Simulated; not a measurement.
# How the lattice of SrCl₂ takes up heat

SrCl₂ in the cubic space group Fm3̄m; a = 7.041 Å. The phonons behind the curve were computed with PBE from force constants that density-functional perturbation theory gave on 3 × 3 × 3 wavevectors (a plane-wave cutoff of 420 eV and 9 × 9 × 9 k-points), at the computed lattice constants.

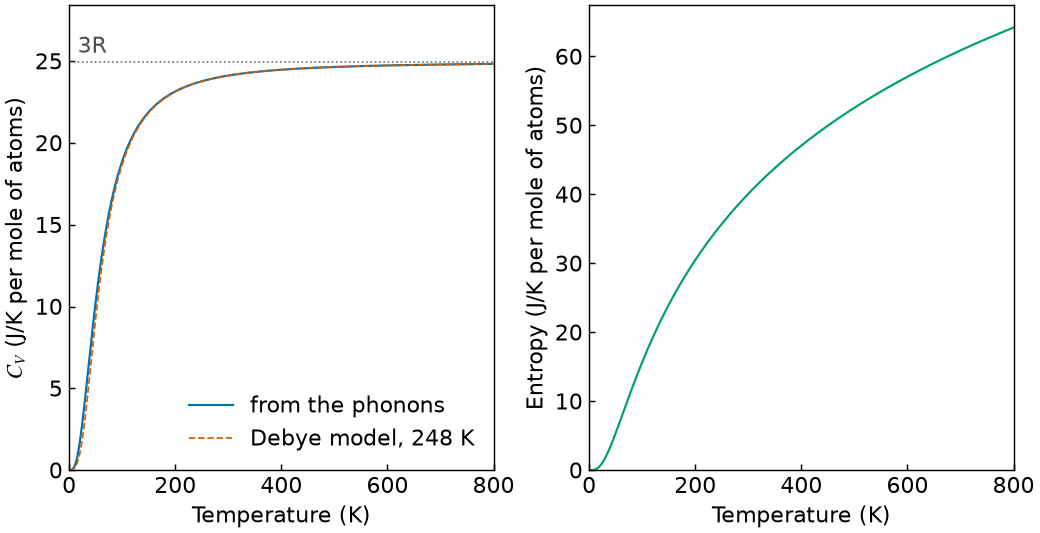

At 300 K the heat capacity is 24.1 J/K per mole of atoms, 97 % of the classical 3R = 24.9. Half of 3R is reached at 59 K and 90 % at 168 K. The highest phonon frequency is 217 cm⁻¹, which corresponds to 312 K: far below that temperature the stiffest modes are hardly excited. The dashed line is a Debye model with 248 K, taken from the second moment of the spectrum. It departs most near 35 K, where it is 1.3 J/K lower than the sum over the computed modes. The vibrational entropy at 300 K is 40.1 J/K per mole of atoms. The calculation is harmonic and at constant volume, so a measured heat capacity at constant pressure lies somewhat higher at high temperature.

Run time: 4.6 min on 2 threads of Intel Xeon Platinum 8375C at 2.90GHz (Ice Lake), shared host (DFPT phonons, PBE, SrCl2, 3 atoms, k-mesh 9×9×9, cutoff 420 eV, q-mesh 3×3×3).
